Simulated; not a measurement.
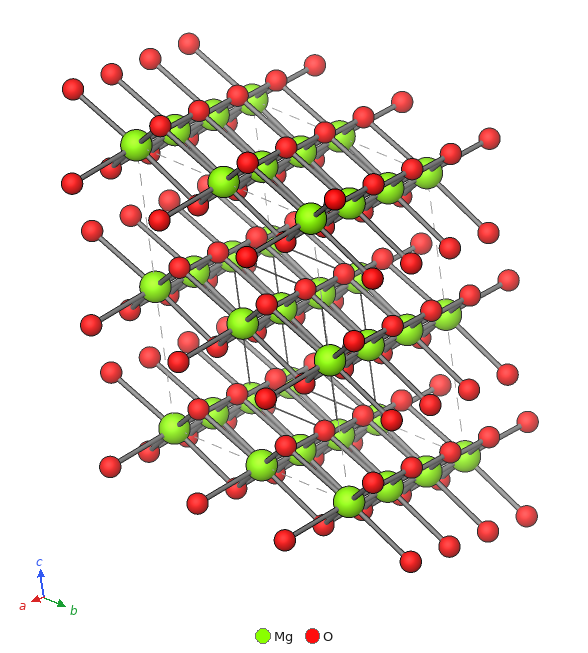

Drawn in the ball-and-stick manner and seen slightly off an axis. The structure is repeated 3×2×2 times; solid lines mark one unit cell. Some atoms of the next cells are drawn as well.

MgO2, a = 3.08 Å, b = 3.12 Å, c = 3.88 Å, α = 89.14°, β = 66.96°, γ = 60.64°.

The calculation used an electronic-structure code, DFT PBE, scalar-relativistic, plane waves, PAW, with plane-wave cutoff 420 eV, k-points about 0.20 Å⁻¹ apart, Gaussian smearing of 0.02 eV, no spin polarisation.

What does the calculation say: metal or gapped?

A semiconductor at this level, with a gap of 1.19 eV on the k-mesh (the true edges may lie between mesh points, so the gap can be somewhat smaller).

Under what pressure is the structure?

The computed pressure is 9.1 GPa (compressed: it would expand). The stress isn't hydrostatic: its largest component is 22.8 GPa.

Its origin is a structure listed in the Materials Project. The cell was then strained or its atoms displaced on purpose. It went into a calculation with the program.

At this level of theory the cell isn't at rest (compressed, at 9 GPa and forces up to 3.3 eV/Å), so its distances can differ from those at equilibrium, the more so the softer the solid.

The PBE single point behind this (3 atoms in its input) needed 16 s of wall time on one thread (processor not recorded). The command was `dft run input.yaml --threads 1 --pin off --max-ram 1331MiB --backend cpu --events-out ev --progress --plain --runs-dir out`. The program was a development build.
